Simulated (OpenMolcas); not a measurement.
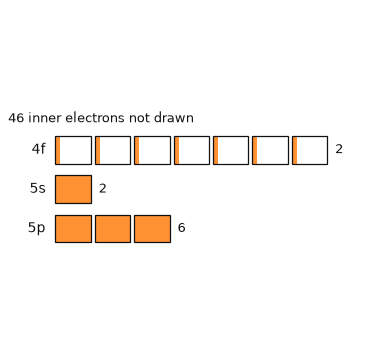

Fig. 1: The outer shells of the leading configuration of the lowest level: a box for each of the 2l + 1 orbitals, shaded by the share of the shell that is filled, with the electron count at the right.

# Multiconfigurational calculation: Pr³⁺ (part 1 of 2)

System: Pr³⁺, among 8 point charges of −1.5 e at 2.25 Å, hexagonal bipyramid (D6h), axial distortion 1.17, whose field is part of the energies.
Method: state-averaged CASSCF, active space 2 electrons in the shell 4f, basis ANO-RCC-VDZP, DKH2 scalar Hamiltonian, spin-orbit coupling by RASSI with atomic mean-field integrals (OpenMolcas).

## Key numbers

- outcome: converged
- energy of the lowest spin-free term: −9236.66444 hartree
- energy of the lowest spin-orbit level: −9236.67621 hartree
- largest spread among components of a term: 0.0 cm⁻¹
- hardware: 1 CPU thread, shared host
- wall time: 9 s

## Notes

Without dynamic correlation the splittings between terms come out too large, often by 20 to 50 %. Caveats: point charges have no covalency.

## Input
```
&GATEWAY
Coord
1

Pr 0.0 0.0 0.0
Basis=ANO-RCC-VDZP
Group=XYZ
NoMove
AngMom=0.0 0.0 0.0
AMFI
XField
4 Angstrom 0
2.250000 0.000000 0.000000 -1.500000
1.125000 1.948557 0.000000 -1.500000
1.125000 -1.948557 0.000000 -1.500000
0.000000 0.000000 2.632500 -1.500000
&SEWARD
&RASSCF
FileOrb=start.orb
Symmetry=1
Spin=3
nActEl=2 0 0
Inactive=15 12
Ras2=0 7
CIRoot=21 21 1
SDav=21
CIMx=300
Iter=120 100
PrWF=0.3
OrbListing=Nothing
MaxOrb=0
>>> COPY $Project.JobIph JOB001
&RASSCF
FileOrb=start.orb
Symmetry=1
Spin=1
nActEl=2 0 0
Inactive=15 12
Ras2=0 7
CIRoot=28 28 1
SDav=28
CIMx=300
Iter=120 100
PrWF=0.3
OrbListing=Nothing
MaxOrb=0
CIOnly
>>> COPY $Project.JobIph JOB002
&RASSI
NrOfJobIphs=2 21 27
1 2 3 4 5 6 7 8 9 10 11 12 13 14 15 16 17 18 19 20 21
1 2 3 4 5 6 7 8 9 10 11 12 13 14 15 16 17 18 19 20 21 22 23 24 25 26 27
IphNames
JOB001
JOB002
EJob
SpinOrbit
DIPRint=1.0
SOCoupling=1000.0
Subsets=2
Property=9
'ANGMOM' 1 'ANGMOM' 2 'ANGMOM' 3 'MLTPL  1' 1 'MLTPL  1' 2 'MLTPL  1' 3
'AMFI' 1 'AMFI' 2 'AMFI' 3
SOProperty=3
'ANGMOM' 1 'ANGMOM' 2 'ANGMOM' 3
```

The file start.orb holds starting orbitals from an earlier step. A driver script formed the levels outside the program, from RASSI's spin-orbit matrix and the active-space energies, averaged over the components of each term or state.

Launched with:
```bash
OMP_NUM_THREADS=1 MOLCAS_MEM=2252 MOLCAS_PROJECT=a pymolcas a.inp > a.log  # once for each step of the input, in one work folder
```

## The program's output (extracts)
```
--- SEWARD ---
Basis set label: PR.ANO-RCC...7S6P4D2F1G.

      Electronic valence basis set:
      ------------------
      Associated Effective Charge  59.000000 au
      Associated Actual Charge     59.000000 au
      Nuclear Model: Point charge

      Shell  nPrim  nBasis  Cartesian Spherical Contaminant
         s      25       7        X
         p      22       6        X
         d      15       4                 X
         f      11       2                 X
         g       4       1                 X
                  Relativistic Douglas-Kroll-Hess integrals:
                    - DKH order of Hamiltonian: 2
                    - DKH order of Properties : 0
                  Atomic mean-field integrals
--- RASSCF ---
Wave function specifications:
      -----------------------------

      Number of closed shell electrons          54
      Number of electrons in active shells       2
      Max number of holes in RAS1 space          0
      Max nr of electrons in RAS3 space          0
      Number of inactive orbitals               27
      Number of active orbitals                  7
      Number of secondary orbitals              34
      Spin quantum number                      1.0
      State symmetry                             1
Orbital specifications:
      -----------------------

      Symmetry species                           1   2
                                                ag  au
      Frozen orbitals                            0   0
      Inactive orbitals                         15  12
      Active orbitals                            0   7
      RAS1 orbitals                              0   0
      RAS2 orbitals                              0   7
      RAS3 orbitals                              0   0
      Secondary orbitals                        21  13
      Deleted orbitals                           0   0
      Number of basis functions                 36  32
      Number of CSFs                            21
      Number of root(s) required                21
      Iter CI   SX   CI       RASSCF       Energy    max ROT     max BLB   max BLB  Level Ln srch  Step   QN
          iter iter root      energy       change     param      element    value   shift minimum  type update
 Nr of preliminary CI iterations:   1
      Total energies have been shifted. Add                -9000.00 au
        1   1    8    0  -236.56396624    0.00E+00  -7.49E-02   11  24 2 -2.08E-01*  0.60   0.00    SX    NO
        2   1    8    0  -236.62646447   -6.25E-02*  1.44E-02   11  24 1  4.40E-02*  0.77   0.00    SX    NO
        3   1    8    0  -236.63050958   -4.05E-03*  4.50E-03   11  21 2  1.88E-02*  0.75   0.00    SX    NO
        4   1    7    0  -236.63104037   -5.31E-04*  2.09E-03   11  21 2  8.31E-03*  0.76   0.00    SX    NO
        5   1    7    0  -236.63114803   -1.08E-04*  1.91E-03   11  21 2  4.23E-03*  0.76   1.92    LS   YES
        6   1    7    0  -236.63118030   -3.23E-05* -3.87E-04   11  28 2  1.35E-03*  0.76   1.01    QN   YES
        7   1    6    0  -236.63118459   -4.29E-06* -3.06E-04   11  28 2  6.48E-04*  0.76   1.42    QN   YES
        8   1    5    0  -236.63118560   -1.01E-06*  5.51E-05   11  24 1  1.22E-04*  0.76   1.11    QN   YES
        9   1    5    0  -236.63118564   -3.84E-08*  2.45E-05   12  16 2  5.03E-05   0.76   1.35    QN   YES
       10   1    4    0  -236.63118565   -7.41E-09   9.81E-06   12  16 2  1.86E-05   0.76   1.29    QN   YES
      Convergence after 10 iterations
       11   1    4    0  -236.63118565   -1.03E-09   9.81E-06   12  25 1 -6.41E-06   0.76   1.29    QN   YES
      Natural orbitals and occupation numbers for root  1
      sym 2:   0.007438   0.307951   0.684612   0.000000   0.684612   0.307951   0.007438
      Natural orbitals and occupation numbers for root  2
      sym 2:  -0.000000   0.015184   0.642137   0.015184   0.642137   0.342679   0.342679
      Natural orbitals and occupation numbers for root  3
      sym 2:  -0.000000   0.011608   0.011608   0.350312   0.638080   0.638080   0.350312
::    RASSCF root number  1 Total energy:  -9236.66444052
::    RASSCF root number  2 Total energy:  -9236.66387185
::    RASSCF root number  3 Total energy:  -9236.66387185
::    RASSCF root number  4 Total energy:  -9236.66204925
::    RASSCF root number  5 Total energy:  -9236.66204925
::    RASSCF root number  6 Total energy:  -9236.65900739
::    RASSCF root number  7 Total energy:  -9236.65825024
::    RASSCF root number  8 Total energy:  -9236.65414449
::    RASSCF root number  9 Total energy:  -9236.65414449
::    RASSCF root number 10 Total energy:  -9236.65280243
::    RASSCF root number 11 Total energy:  -9236.65280243
::    RASSCF root number 12 Total energy:  -9236.63272926
::    RASSCF root number 13 Total energy:  -9236.63190953
::    RASSCF root number 14 Total energy:  -9236.63143247
::    RASSCF root number 15 Total energy:  -9236.63025855
::    RASSCF root number 16 Total energy:  -9236.63025855
::    RASSCF root number 17 Total energy:  -9236.62919358
::    RASSCF root number 18 Total energy:  -9236.62919358
::    RASSCF root number 19 Total energy:  -9236.53567860
::    RASSCF root number 20 Total energy:  -9236.53567859
::    RASSCF root number 21 Total energy:  -9236.52113174
--- RASSCF ---
Wave function specifications:
      -----------------------------

      Number of closed shell electrons          54
      Number of electrons in active shells       2
      Max number of holes in RAS1 space          0
      Max nr of electrons in RAS3 space          0
      Number of inactive orbitals               27
      Number of active orbitals                  7
      Number of secondary orbitals              34
      Spin quantum number                      0.0
      State symmetry                             1
Orbital specifications:
      -----------------------

      Symmetry species                           1   2
                                                ag  au
      Frozen orbitals                            0   0
      Inactive orbitals                         15  12
      Active orbitals                            0   7
      RAS1 orbitals                              0   0
      RAS2 orbitals                              0   7
      RAS3 orbitals                              0   0
      Secondary orbitals                        21  13
      Deleted orbitals                           0   0
      Number of basis functions                 36  32
      Number of CSFs                            28
      Number of root(s) required                28
      Iter CI   SX   CI       RASSCF       Energy    max ROT     max BLB   max BLB  Level Ln srch  Step   QN
          iter iter root      energy       change     param      element    value   shift minimum  type update
 Nr of preliminary CI iterations:   1
        1   1    0    0 -9236.56719188    0.00E+00   0.00E+00   16  29 2 -4.52E-03*  0.00   0.00    SX    NO
      Natural orbitals and occupation numbers for root  1
      sym 2:   0.016698   0.628904   0.073949   0.565709   0.069138   0.016698   0.628904
      Natural orbitals and occupation numbers for root  2
      sym 2:   0.062590   0.384632  -0.000000   0.552778   0.552778   0.062590   0.384632
      Natural orbitals and occupation numbers for root  3
      sym 2:  -0.000000   0.064566   0.556418   0.064566   0.556418   0.379016   0.379016
::    RASSCF root number  1 Total energy:  -9236.63136569
::    RASSCF root number  2 Total energy:  -9236.63026442
::    RASSCF root number  3 Total energy:  -9236.63026442
::    RASSCF root number  4 Total energy:  -9236.62797994
::    RASSCF root number  5 Total energy:  -9236.62797994
::    RASSCF root number  6 Total energy:  -9236.62659008
::    RASSCF root number  7 Total energy:  -9236.62583135
::    RASSCF root number  8 Total energy:  -9236.62583135
::    RASSCF root number  9 Total energy:  -9236.62532052
::    RASSCF root number 10 Total energy:  -9236.56511361
::    RASSCF root number 11 Total energy:  -9236.56511361
::    RASSCF root number 12 Total energy:  -9236.56186590
::    RASSCF root number 13 Total energy:  -9236.56186590
::    RASSCF root number 14 Total energy:  -9236.55722585
::    RASSCF root number 15 Total energy:  -9236.54972060
::    RASSCF root number 16 Total energy:  -9236.54946990
::    RASSCF root number 17 Total energy:  -9236.54946990
::    RASSCF root number 18 Total energy:  -9236.54843473
::    RASSCF root number 19 Total energy:  -9236.54843472
::    RASSCF root number 20 Total energy:  -9236.54655286
::    RASSCF root number 21 Total energy:  -9236.54611916
::    RASSCF root number 22 Total energy:  -9236.54240026
::    RASSCF root number 23 Total energy:  -9236.54240026
::    RASSCF root number 24 Total energy:  -9236.53599379
::    RASSCF root number 25 Total energy:  -9236.53599379
::    RASSCF root number 26 Total energy:  -9236.52473240
::    RASSCF root number 27 Total energy:  -9236.52466770
::    RASSCF root number 28 Total energy:  -9236.37437004
```

(Continued in part 2.)
